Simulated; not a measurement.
**K: biaxial against axial strain**

This session takes K and sets out to map the energy over biaxial and axial strain.

Method: DFT PBEsol, scalar-relativistic, plane waves, PAW.

### 1 The structure to begin with

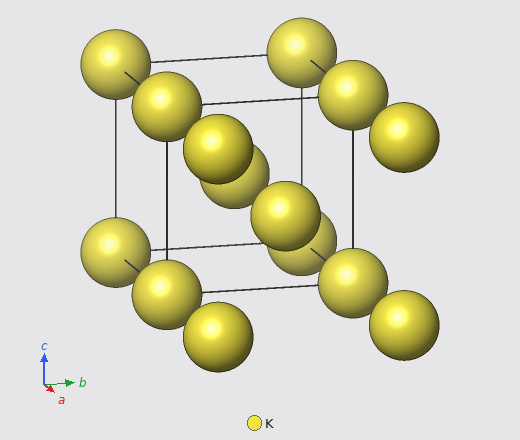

Start, viewed slightly off an axis; potassium yellow. 2×1×1 cells are drawn. Atoms on the faces are drawn again on the opposite ones. The cell drawn here is the conventional one.

As a file:

```cif
data_structure
_symmetry_space_group_name_H-M 'P 1'
_symmetry_Int_Tables_number 1
_cell_length_a 4.5345
_cell_length_b 4.5345
_cell_length_c 4.5345
_cell_angle_alpha 109.471
_cell_angle_beta 109.471
_cell_angle_gamma 109.471
_cell_volume 71.77
loop_
_atom_site_label
_atom_site_type_symbol
_atom_site_fract_x
_atom_site_fract_y
_atom_site_fract_z
_atom_site_occupancy
K1 K 0.00000 0.00000 0.00000 1
```

The cell is taken as given, not relaxed at this level.

### 2 The reference cell

The reference gives a free energy of -1516.0324 eV, pressure -0.04 GPa, largest force 0.000 eV/Å and gap on the mesh none (metal). It was computed beforehand with the settings of the runs below.

### 3 The scan: biaxial against axial strain

The cell is strained by p along both x and y and by q along z, with fractional coordinates fixed.

### 4 p = -0.080, q = -0.080

The input, input.yaml:

```yaml
crystal:
  lattice:
    - [-2.40856, 2.40856, 2.40856]
    - [2.40856, -2.40856, 2.40856]
    - [2.40856, 2.40856, -2.40856]
  atoms:
    - { symbol: K, position: [0.0, 0.0, 0.0] }
basis:
  ecutwfc: 420
kpoints:
  mp_grid: { grid: [14, 14, 14] }
hamiltonian:
  xc: pbesol
scf:
  occupations: { method: gaussian, width: 0.15 }
output:
  forces: true
  stress: true
  eigenvalues: true
```

On the command line:

```
> dft run input.yaml --threads 1 --pin off --max-ram 2560MiB --backend cpu --events-out ev --progress --plain --runs-dir out
```

Log (excerpt; [...] marks lines left out):

```text
Warning: RAYON_NUM_THREADS=1 ignored (pool sized by the plan → 1); use --threads N
[...]
Pseudopotentials: kind: paw
Pseudopotential: K, paw, valence charge 9, recommended cutoff 420 eV (normal), K.paw
Functional definition: PBEsol
[...]
Crystal: 1 atoms, lattice volume = 55.890 Å³
Basis set: ecut = 420 eV, 1061 PW (Γ), exchange–correlation on 60×60×60 points (8 copies of the dense FFT grid, shifted against one another)
Bands: 9, of which v1, the nominal top of the filled ones, is band 5 counted from 1 (4 counted from 0)
Symmetry: 48 space group operations
Space group: Im-3m (ITA 229), of the structure as read, at distance tolerance 3.8e-5 Å
k-points: 104 of 2744
[...]
SCF iter   6: F=-1515.978718 eV  HF=-1515.978718 eV  |F-HF|=3.68e-10  |Δ(HF+E_count)|=   1.33e-8  Δρ=1.23e-6  dr2=7.37e-10  ethr=1.80e-10  ⟨swp⟩=2.7  Hψ=3228  notcnv=0
[...]
SCF converged after 6 iterations
Free energy (F): -1515.978718 eV
[...]
E sigma→0 (E₀):  -1515.974678 eV
Entropy (-TS):   -0.008080 eV (-8.080 meV/atom)
Fermi energy:    2.990663 eV
[...]
--- Forces (eV/Å), atoms counted from 1 ---
  atom   1  K      0.00000000    -0.00000000     0.00000000
[...]
--- Stress (GPa, compression-positive) ---
        1.384083      -0.000000       0.000000
        0.000000       1.384083       0.000000
        0.000000      -0.000000       1.384083
  P = ⅓ Tr σ = 1.3841 GPa (13.841 kbar)
--- Band table (eV; the first three rows and the last of 104) ---
  k-point 0: bands = ["-28.8790", "-12.3559", "-12.3559", "-12.3559", "0.4169", "7.5055", "7.5055", "7.5055", "8.6052"]
[...]
```

Wall time 2.9 s (1 thread of Arm Neoverse V1, shared host); peak memory 0.32 GiB.

### 5 At p = -0.080, q = 0.000

Changes to input.yaml since step 4:

```diff
@@ -2,5 +2,5 @@
   lattice:
-    - [-2.40856, 2.40856, 2.40856]
-    - [2.40856, -2.40856, 2.40856]
-    - [2.40856, 2.40856, -2.40856]
+    - [-2.40856, 2.40856, 2.618]
+    - [2.40856, -2.40856, 2.618]
+    - [2.40856, 2.40856, -2.618]
   atoms:
```

On the command line:

```
> dft run input.yaml --threads 1 --pin off --max-ram 2560MiB --backend cpu --events-out ev --progress --plain --runs-dir out
```

Log (excerpt; [...] marks lines left out):

```text
[...]
SCF converged after 6 iterations
Free energy (F): -1516.010135 eV
[...]
E sigma→0 (E₀):  -1516.005941 eV
Entropy (-TS):   -0.008389 eV (-8.389 meV/atom)
Fermi energy:    2.561533 eV
[...]
--- Forces (eV/Å), atoms counted from 1 ---
  atom   1  K     -0.00000000     0.00000000     0.00000000
[...]
--- Stress (GPa, compression-positive) ---
        0.786968       0.000000       0.000000
        0.000000       0.786968       0.000000
       -0.000000      -0.000000       0.744798
  P = ⅓ Tr σ = 0.7729 GPa (7.729 kbar)
--- Band table (eV; the first three rows and the last of 244) ---
  k-point 0: bands = ["-29.3321", "-12.8248", "-12.8248", "-12.8235", "0.1193", "6.8950", "6.8950", "7.3280", "7.7496"]
[...]
```

It took 8.4 s on 1 thread of Arm Neoverse V1, shared host; peak memory 0.4 GiB.

### 6 p = -0.080, q = 0.080

Changes to input.yaml since step 5:

```diff
@@ -2,5 +2,5 @@
   lattice:
-    - [-2.40856, 2.40856, 2.618]
-    - [2.40856, -2.40856, 2.618]
-    - [2.40856, 2.40856, -2.618]
+    - [-2.40856, 2.40856, 2.82744]
+    - [2.40856, -2.40856, 2.82744]
+    - [2.40856, 2.40856, -2.82744]
   atoms:
```

On the command line:

```
> dft run input.yaml --threads 1 --pin off --max-ram 2560MiB --backend cpu --events-out ev --progress --plain --runs-dir out
```

Log (excerpt; [...] marks lines left out):

```text
[...]
SCF converged after 6 iterations
Free energy (F): -1516.026275 eV
[...]
E sigma→0 (E₀):  -1516.022187 eV
Entropy (-TS):   -0.008176 eV (-8.176 meV/atom)
Fermi energy:    2.199543 eV
[...]
--- Forces (eV/Å), atoms counted from 1 ---
  atom   1  K     -0.00000000    -0.00000000    -0.00000000
[...]
--- Stress (GPa, compression-positive) ---
        0.342595      -0.000000      -0.000000
       -0.000000       0.342595       0.000000
       -0.000000       0.000000       0.341833
  P = ⅓ Tr σ = 0.3423 GPa (3.423 kbar)
--- Band table (eV; the first three rows and the last of 244) ---
  k-point 0: bands = ["-29.7278", "-13.2311", "-13.2311", "-13.2297", "-0.1264", "6.4211", "6.4211", "7.0304", "7.1660"]
[...]
```

Wall time 7.5 s (1 thread of Arm Neoverse V1, shared host); peak memory 0.4 GiB.

### 7 p = 0.000, q = -0.080

Changes to input.yaml since step 6:

```diff
@@ -2,5 +2,5 @@
   lattice:
-    - [-2.40856, 2.40856, 2.82744]
-    - [2.40856, -2.40856, 2.82744]
-    - [2.40856, 2.40856, -2.82744]
+    - [-2.618, 2.618, 2.40856]
+    - [2.618, -2.618, 2.40856]
+    - [2.618, 2.618, -2.40856]
   atoms:
```

On the command line:

```
> dft run input.yaml --threads 1 --pin off --max-ram 2560MiB --backend cpu --events-out ev --progress --plain --runs-dir out
```

Log (excerpt; [...] marks lines left out):

```text
[...]
SCF converged after 6 iterations
Free energy (F): -1516.026813 eV
[...]
E sigma→0 (E₀):  -1516.022648 eV
Entropy (-TS):   -0.008329 eV (-8.329 meV/atom)
Fermi energy:    2.171951 eV
[...]
--- Forces (eV/Å), atoms counted from 1 ---
  atom   1  K      0.00000000     0.00000000     0.00000000
[...]
--- Stress (GPa, compression-positive) ---
        0.267790       0.000000       0.000000
        0.000000       0.267790       0.000000
        0.000000       0.000000       0.390553
  P = ⅓ Tr σ = 0.3087 GPa (3.087 kbar)
--- Band table (eV; the first three rows and the last of 244) ---
  k-point 0: bands = ["-29.7614", "-13.2649", "-13.2643", "-13.2643", "-0.1455", "6.2687", "6.7312", "6.7312", "7.2277"]
[...]
```

It took 8.8 s on 1 thread of Arm Neoverse V1, shared host; peak memory 0.4 GiB.

### 8 p = 0.000, q = 0.080

Changes to input.yaml since step 7:

```diff
@@ -2,5 +2,5 @@
   lattice:
-    - [-2.618, 2.618, 2.40856]
-    - [2.618, -2.618, 2.40856]
-    - [2.618, 2.618, -2.40856]
+    - [-2.618, 2.618, 2.82744]
+    - [2.618, -2.618, 2.82744]
+    - [2.618, 2.618, -2.82744]
   atoms:
```

On the command line:

```
> dft run input.yaml --threads 1 --pin off --max-ram 2560MiB --backend cpu --events-out ev --progress --plain --runs-dir out
```

Log (excerpt; [...] marks lines left out):

```text
[...]
SCF converged after 6 iterations
Free energy (F): -1516.025965 eV
[...]
E sigma→0 (E₀):  -1516.021405 eV
Entropy (-TS):   -0.009121 eV (-9.121 meV/atom)
Fermi energy:    1.508620 eV
[...]
--- Forces (eV/Å), atoms counted from 1 ---
  atom   1  K     -0.00000000     0.00000000     0.00000000
[...]
--- Stress (GPa, compression-positive) ---
       -0.270294       0.000000       0.000000
        0.000000      -0.270294       0.000000
        0.000000       0.000000      -0.289302
  P = ⅓ Tr σ = -0.2766 GPa (-2.766 kbar)
--- Band table (eV; the first three rows and the last of 244) ---
  k-point 0: bands = ["-30.5208", "-14.0366", "-14.0366", "-14.0364", "-0.5756", "5.6432", "5.6432", "5.9906", "6.3784"]
[...]
```

Wall time 8.1 s (1 thread of Arm Neoverse V1, shared host); peak memory 0.43 GiB.

### 9 Point p = 0.080, q = -0.080

Changes to input.yaml since step 8:

```diff
@@ -2,5 +2,5 @@
   lattice:
-    - [-2.618, 2.618, 2.82744]
-    - [2.618, -2.618, 2.82744]
-    - [2.618, 2.618, -2.82744]
+    - [-2.82744, 2.82744, 2.40856]
+    - [2.82744, -2.82744, 2.40856]
+    - [2.82744, 2.82744, -2.40856]
   atoms:
```

On the command line:

```
> dft run input.yaml --threads 1 --pin off --max-ram 2560MiB --backend cpu --events-out ev --progress --plain --runs-dir out
```

Log (excerpt; [...] marks lines left out):

```text
[...]
SCF converged after 6 iterations
Free energy (F): -1516.022478 eV
[...]
E sigma→0 (E₀):  -1516.018048 eV
Entropy (-TS):   -0.008859 eV (-8.859 meV/atom)
Fermi energy:    1.536083 eV
[...]
--- Forces (eV/Å), atoms counted from 1 ---
  atom   1  K     -0.00000000     0.00000000     0.00000000
[...]
--- Stress (GPa, compression-positive) ---
       -0.323979       0.000000      -0.000000
        0.000000      -0.323979       0.000000
        0.000000       0.000000      -0.087207
  P = ⅓ Tr σ = -0.2451 GPa (-2.451 kbar)
--- Band table (eV; the first three rows and the last of 244) ---
  k-point 0: bands = ["-30.4959", "-14.0112", "-14.0110", "-14.0110", "-0.5600", "5.2755", "6.1060", "6.1245", "6.1245"]
[...]
```

Run time: 8.6 s. Hardware: 1 thread of Arm Neoverse V1, shared host; peak memory 0.43 GiB.

### 10 p = 0.080, q = 0.000

Changes to input.yaml since step 9:

```diff
@@ -2,5 +2,5 @@
   lattice:
-    - [-2.82744, 2.82744, 2.40856]
-    - [2.82744, -2.82744, 2.40856]
-    - [2.82744, 2.82744, -2.40856]
+    - [-2.82744, 2.82744, 2.618]
+    - [2.82744, -2.82744, 2.618]
+    - [2.82744, 2.82744, -2.618]
   atoms:
```

On the command line:

```
> dft run input.yaml --threads 1 --pin off --max-ram 2560MiB --backend cpu --events-out ev --progress --plain --runs-dir out
```

Log (excerpt; [...] marks lines left out):

```text
[...]
SCF converged after 6 iterations
Free energy (F): -1516.011303 eV
[...]
E sigma→0 (E₀):  -1516.006675 eV
Entropy (-TS):   -0.009256 eV (-9.256 meV/atom)
Fermi energy:    1.233461 eV
[...]
--- Forces (eV/Å), atoms counted from 1 ---
  atom   1  K     -0.00000000     0.00000000     0.00000000
[...]
--- Stress (GPa, compression-positive) ---
       -0.467321      -0.000000      -0.000000
       -0.000000      -0.467321       0.000000
        0.000000      -0.000000      -0.408722
  P = ⅓ Tr σ = -0.4478 GPa (-4.478 kbar)
--- Band table (eV; the first three rows and the last of 244) ---
  k-point 0: bands = ["-30.8584", "-14.3774", "-14.3773", "-14.3773", "-0.7498", "5.1519", "5.5219", "5.5219", "5.9726"]
[...]
```

Run time: 9 s. Hardware: 1 thread of Arm Neoverse V1, shared host; peak memory 0.44 GiB.

### 11 Point p = 0.080, q = 0.080

Changes to input.yaml since step 10:

```diff
@@ -2,5 +2,5 @@
   lattice:
-    - [-2.82744, 2.82744, 2.618]
-    - [2.82744, -2.82744, 2.618]
-    - [2.82744, 2.82744, -2.618]
+    - [-2.82744, 2.82744, 2.82744]
+    - [2.82744, -2.82744, 2.82744]
+    - [2.82744, 2.82744, -2.82744]
   atoms:
```

On the command line:

```
> dft run input.yaml --threads 1 --pin off --max-ram 2560MiB --backend cpu --events-out ev --progress --plain --runs-dir out
```

Log (excerpt; [...] marks lines left out):

```text
Warning: RAYON_NUM_THREADS=1 ignored (pool sized by the plan → 1); use --threads N
[...]
[... 3 set-up lines as earlier in the session ...]
[...]
Crystal: 1 atoms, lattice volume = 90.415 Å³
Basis set: ecut = 420 eV, 1745 PW (Γ), exchange–correlation on 72×72×72 points (8 copies of the dense FFT grid, shifted against one another)
[...]
Fermi energy:    0.976723 eV
[...]
--- Forces (eV/Å), atoms counted from 1 ---
  atom   1  K      0.00000000    -0.00000000    -0.00000000
[...]
--- Stress (GPa, compression-positive) ---
       -0.571360       0.000000      -0.000000
       -0.000000      -0.571360      -0.000000
       -0.000000       0.000000      -0.571360
  P = ⅓ Tr σ = -0.5714 GPa (-5.714 kbar)
--- Band table (eV; the first three rows and the last of 104) ---
  k-point 0: bands = ["-31.1785", "-14.6995", "-14.6995", "-14.6995", "-0.9058", "5.0426", "5.0426", "5.0426", "5.8336"]
[...]
```

Wall time 4.5 s (1 thread of Arm Neoverse V1, shared host); peak memory 0.37 GiB.

### 12 At p = -0.080, q = -0.040

Changes to input.yaml since step 11:

```diff
@@ -2,5 +2,5 @@
   lattice:
-    - [-2.82744, 2.82744, 2.82744]
-    - [2.82744, -2.82744, 2.82744]
-    - [2.82744, 2.82744, -2.82744]
+    - [-2.40856, 2.40856, 2.51328]
+    - [2.40856, -2.40856, 2.51328]
+    - [2.40856, 2.40856, -2.51328]
   atoms:
```

On the command line:

```
> dft run input.yaml --threads 1 --pin off --max-ram 2560MiB --backend cpu --events-out ev --progress --plain --runs-dir out
```

Log (excerpt; [...] marks lines left out):

```text
[...]
SCF converged after 6 iterations
Free energy (F): -1515.996839 eV
[...]
E sigma→0 (E₀):  -1515.992742 eV
Entropy (-TS):   -0.008195 eV (-8.195 meV/atom)
Fermi energy:    2.766983 eV
[...]
--- Forces (eV/Å), atoms counted from 1 ---
  atom   1  K     -0.00000000     0.00000000     0.00000000
[...]
--- Stress (GPa, compression-positive) ---
        1.065803      -0.000000       0.000000
       -0.000000       1.065803       0.000000
        0.000000      -0.000000       1.021155
  P = ⅓ Tr σ = 1.0509 GPa (10.509 kbar)
--- Band table (eV; the first three rows and the last of 244) ---
  k-point 0: bands = ["-29.1133", "-12.5989", "-12.5989", "-12.5982", "0.2607", "7.1806", "7.1806", "7.4144", "8.1591"]
[...]
```

Run time: 5.7 s. Hardware: 1 thread of Arm Neoverse V1, shared host; peak memory 0.39 GiB.

### 13 Point p = -0.080, q = 0.040

Changes to input.yaml since step 12:

```diff
@@ -2,5 +2,5 @@
   lattice:
-    - [-2.40856, 2.40856, 2.51328]
-    - [2.40856, -2.40856, 2.51328]
-    - [2.40856, 2.40856, -2.51328]
+    - [-2.40856, 2.40856, 2.72272]
+    - [2.40856, -2.40856, 2.72272]
+    - [2.40856, 2.40856, -2.72272]
   atoms:
```

On the command line:

```
> dft run input.yaml --threads 1 --pin off --max-ram 2560MiB --backend cpu --events-out ev --progress --plain --runs-dir out
```

Log (excerpt; [...] marks lines left out):

```text
[...]
SCF converged after 6 iterations
Free energy (F): -1516.019724 eV
[...]
E sigma→0 (E₀):  -1516.015552 eV
Entropy (-TS):   -0.008346 eV (-8.346 meV/atom)
Fermi energy:    2.372336 eV
[...]
--- Forces (eV/Å), atoms counted from 1 ---
  atom   1  K     -0.00000000    -0.00000000     0.00000000
[...]
--- Stress (GPa, compression-positive) ---
        0.545754       0.000000      -0.000000
        0.000000       0.545754       0.000000
       -0.000000       0.000000       0.526719
  P = ⅓ Tr σ = 0.5394 GPa (5.394 kbar)
--- Band table (eV; the first three rows and the last of 244) ---
  k-point 0: bands = ["-29.5365", "-13.0350", "-13.0350", "-13.0335", "-0.0092", "6.6434", "6.6434", "7.2455", "7.3743"]
[...]
```

Run time: 6.4 s. Hardware: 1 thread of Arm Neoverse V1, shared host; peak memory 0.4 GiB.

### 14 p = -0.040, q = -0.080

Changes to input.yaml since step 13:

```diff
@@ -2,5 +2,5 @@
   lattice:
-    - [-2.40856, 2.40856, 2.72272]
-    - [2.40856, -2.40856, 2.72272]
-    - [2.40856, 2.40856, -2.72272]
+    - [-2.51328, 2.51328, 2.40856]
+    - [2.51328, -2.51328, 2.40856]
+    - [2.51328, 2.51328, -2.40856]
   atoms:
```

On the command line:

```
> dft run input.yaml --threads 1 --pin off --max-ram 2560MiB --backend cpu --events-out ev --progress --plain --runs-dir out
```

Log (excerpt; [...] marks lines left out):

```text
[...]
SCF converged after 6 iterations
Free energy (F): -1516.011013 eV
[...]
E sigma→0 (E₀):  -1516.006923 eV
Entropy (-TS):   -0.008179 eV (-8.179 meV/atom)
Fermi energy:    2.553205 eV
[...]
--- Forces (eV/Å), atoms counted from 1 ---
  atom   1  K      0.00000000     0.00000000    -0.00000000
[...]
--- Stress (GPa, compression-positive) ---
        0.738317       0.000000       0.000000
        0.000000       0.738317       0.000000
        0.000000      -0.000000       0.803357
  P = ⅓ Tr σ = 0.7600 GPa (7.600 kbar)
--- Band table (eV; the first three rows and the last of 244) ---
  k-point 0: bands = ["-29.3412", "-12.8340", "-12.8335", "-12.8335", "0.1135", "6.8517", "7.0934", "7.0934", "7.8809"]
[...]
```

Wall time 5.9 s (1 thread of Arm Neoverse V1, shared host); peak memory 0.39 GiB.

### 15 Point p = -0.040, q = 0.000

Changes to input.yaml since step 14:

```diff
@@ -2,5 +2,5 @@
   lattice:
-    - [-2.51328, 2.51328, 2.40856]
-    - [2.51328, -2.51328, 2.40856]
-    - [2.51328, 2.51328, -2.40856]
+    - [-2.51328, 2.51328, 2.618]
+    - [2.51328, -2.51328, 2.618]
+    - [2.51328, 2.51328, -2.618]
   atoms:
```

On the command line:

```
> dft run input.yaml --threads 1 --pin off --max-ram 2560MiB --backend cpu --events-out ev --progress --plain --runs-dir out
```

Log (excerpt; [...] marks lines left out):

```text
[...]
SCF converged after 6 iterations
Free energy (F): -1516.028098 eV
[...]
E sigma→0 (E₀):  -1516.023865 eV
Entropy (-TS):   -0.008467 eV (-8.467 meV/atom)
Fermi energy:    2.160667 eV
[...]
--- Forces (eV/Å), atoms counted from 1 ---
  atom   1  K     -0.00000000     0.00000000     0.00000000
[...]
--- Stress (GPa, compression-positive) ---
        0.307598       0.000000       0.000000
        0.000000       0.307598       0.000000
        0.000000       0.000000       0.275702
  P = ⅓ Tr σ = 0.2970 GPa (2.970 kbar)
--- Band table (eV; the first three rows and the last of 244) ---
  k-point 0: bands = ["-29.7691", "-13.2725", "-13.2725", "-13.2721", "-0.1508", "6.4828", "6.4828", "6.6908", "7.3816"]
[...]
```

It took 6.6 s on 1 thread of Arm Neoverse V1, shared host; peak memory 0.4 GiB.

### 16 At p = -0.040, q = 0.080

Changes to input.yaml since step 15:

```diff
@@ -2,5 +2,5 @@
   lattice:
-    - [-2.51328, 2.51328, 2.618]
-    - [2.51328, -2.51328, 2.618]
-    - [2.51328, 2.51328, -2.618]
+    - [-2.51328, 2.51328, 2.82744]
+    - [2.51328, -2.51328, 2.82744]
+    - [2.51328, 2.51328, -2.82744]
   atoms:
@@ -19 +19,5 @@
   eigenvalues: true
+  write_density: true
+  write_potential: true
+  elf: true
+  volumetric_format: npy
```

On the command line:

```
> dft run input.yaml --threads 1 --pin off --max-ram 2560MiB --backend cpu --events-out ev --progress --plain --runs-dir out
```

Log (excerpt; [...] marks lines left out):

```text
[...]
SCF converged after 6 iterations
Free energy (F): -1516.031745 eV
[...]
E sigma→0 (E₀):  -1516.027365 eV
Entropy (-TS):   -0.008760 eV (-8.760 meV/atom)
Fermi energy:    1.829901 eV
[...]
--- Forces (eV/Å), atoms counted from 1 ---
  atom   1  K     -0.00000000     0.00000000     0.00000000
[...]
--- Stress (GPa, compression-positive) ---
       -0.017943       0.000000       0.000000
        0.000000      -0.017943      -0.000000
        0.000000      -0.000000      -0.028589
  P = ⅓ Tr σ = -0.0215 GPa (-0.215 kbar)
--- Band table (eV; the first three rows and the last of 244) ---
  k-point 0: bands = ["-30.1436", "-13.6544", "-13.6544", "-13.6537", "-0.3689", "6.0060", "6.0060", "6.5455", "6.6887"]
[...]
```

Wall time 9.6 s (1 thread of Arm Neoverse V1, shared host); peak memory 0.42 GiB.

The maps below are laid out on this run's own conventional cell (a, b, c = 5.027, 5.027, 5.655 Å).

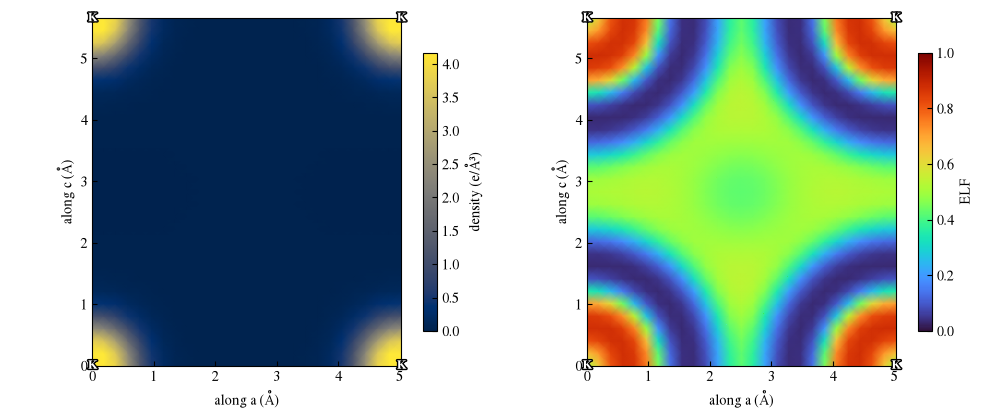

Density (left) and ELF (right) in a lattice plane of the grid's cell (edges 5.03 and 5.65 Å, at 0.000 of the third edge), which holds K. Only atoms in the plane are labelled. Both are smooth fields of the valence electrons: close to the nuclei they are not physical.

### 17 At p = 0.000, q = -0.040

The input, input.yaml:

```yaml
crystal:
  lattice:
    - [-2.618, 2.618, 2.51328]
    - [2.618, -2.618, 2.51328]
    - [2.618, 2.618, -2.51328]
  atoms:
    - { symbol: K, position: [0.0, 0.0, 0.0] }
basis:
  ecutwfc: 420
kpoints:
  mp_grid: { grid: [14, 14, 14] }
hamiltonian:
  xc: pbesol
scf:
  occupations: { method: gaussian, width: 0.15 }
output:
  forces: true
  stress: true
  eigenvalues: true
```

On the command line:

```
> dft run input.yaml --threads 1 --pin off --max-ram 2560MiB --backend cpu --events-out ev --progress --plain --runs-dir out
```

Log (excerpt; [...] marks lines left out):

```text
Warning: RAYON_NUM_THREADS=1 ignored (pool sized by the plan → 1); use --threads N
[...]
[... 3 set-up lines as earlier in the session ...]
[...]
Crystal: 1 atoms, lattice volume = 68.903 Å³
Basis set: ecut = 420 eV, 1369 PW (Γ), exchange–correlation on 60×60×60 points (8 copies of the dense FFT grid, shifted against one another)
[...]
Fermi energy:    1.982188 eV
[...]
--- Forces (eV/Å), atoms counted from 1 ---
  atom   1  K      0.00000000     0.00000000     0.00000000
[...]
--- Stress (GPa, compression-positive) ---
        0.099646      -0.000000      -0.000000
       -0.000000       0.099646       0.000000
       -0.000000       0.000000       0.146204
  P = ⅓ Tr σ = 0.1152 GPa (1.152 kbar)
--- Band table (eV; the first three rows and the last of 244) ---
  k-point 0: bands = ["-29.9703", "-13.4779", "-13.4776", "-13.4776", "-0.2693", "6.1931", "6.4080", "6.4080", "7.1379"]
[...]
```

Wall time 7 s (1 thread of Arm Neoverse V1, shared host); peak memory 0.41 GiB.

(Continued in part 2 of 2.)
